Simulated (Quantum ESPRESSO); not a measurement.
# Li₂Se: infrared and Raman lines

Li₂Se (space group Fm3̄m, No. 225), a = 5.838 Å. Zone-centre modes computed with LDA in Quantum ESPRESSO, at the computed lattice constants. Each line is drawn with a width of 12 cm⁻¹, chosen for the plot; the lines are those of transverse modes, and the longitudinal ones of polar modes lie higher.

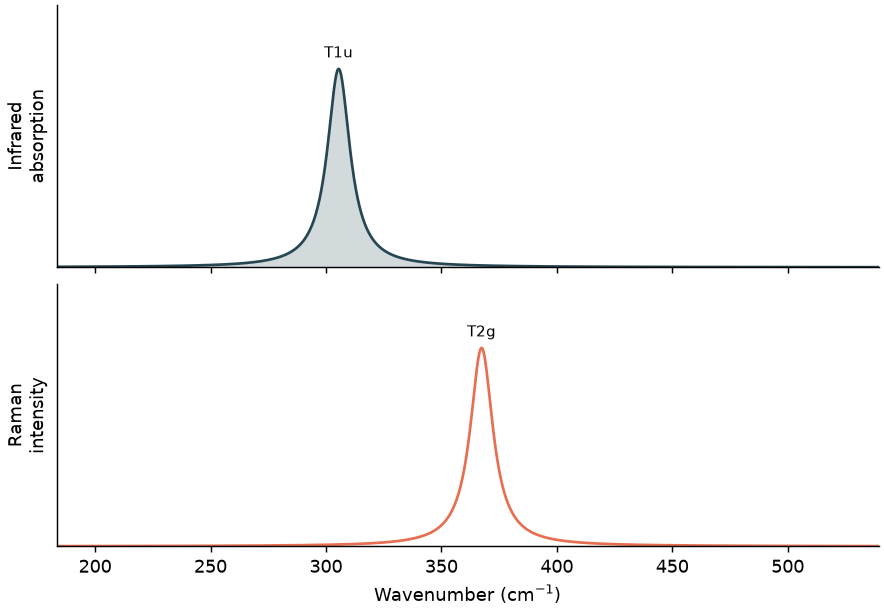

The primitive cell has three atoms, so there are 6 optical modes at the zone centre; they fall on two frequencies. Only the T1u mode at 305.5 cm⁻¹ shows in the infrared spectrum. Only the T2g mode at 367.4 cm⁻¹ shows in the Raman spectrum. No mode appears in both spectra, as must be in a crystal with inversion symmetry.

| frequency (cm⁻¹) | modes | symmetry | infrared (strongest = 100) | Raman (strongest = 100) |
| --- | --- | --- | --- | --- |
| 305.5 | 3 | T1u | 100 | 0 |
| 367.4 | 3 | T2g | 0 | 100 |

Measured cost of this study's runs, whether or not they are used above (LDA, Li2Se, 3 atoms, k-mesh 8×8×8, cutoff 78 Ry), on shared hosts:

| program | run | hardware | wall time |
| --- | --- | --- | --- |
| Quantum ESPRESSO's pw.x | SCF | 4 MPI ranks of Arm Neoverse V2 | 9.7 s |
| Quantum ESPRESSO's ph.x | phonons by linear response | 4 MPI ranks of Arm Neoverse V2 | 10 min |
| Quantum ESPRESSO's dynmat.x | zone-centre modes, IR and Raman | 1 thread of Arm Neoverse V2 | 0.48 s |

Each time is that of one step. Some steps read the files of earlier runs, which need not all be listed here.

[This study's Quantum ESPRESSO runs used a patched development version (8.0dev).]
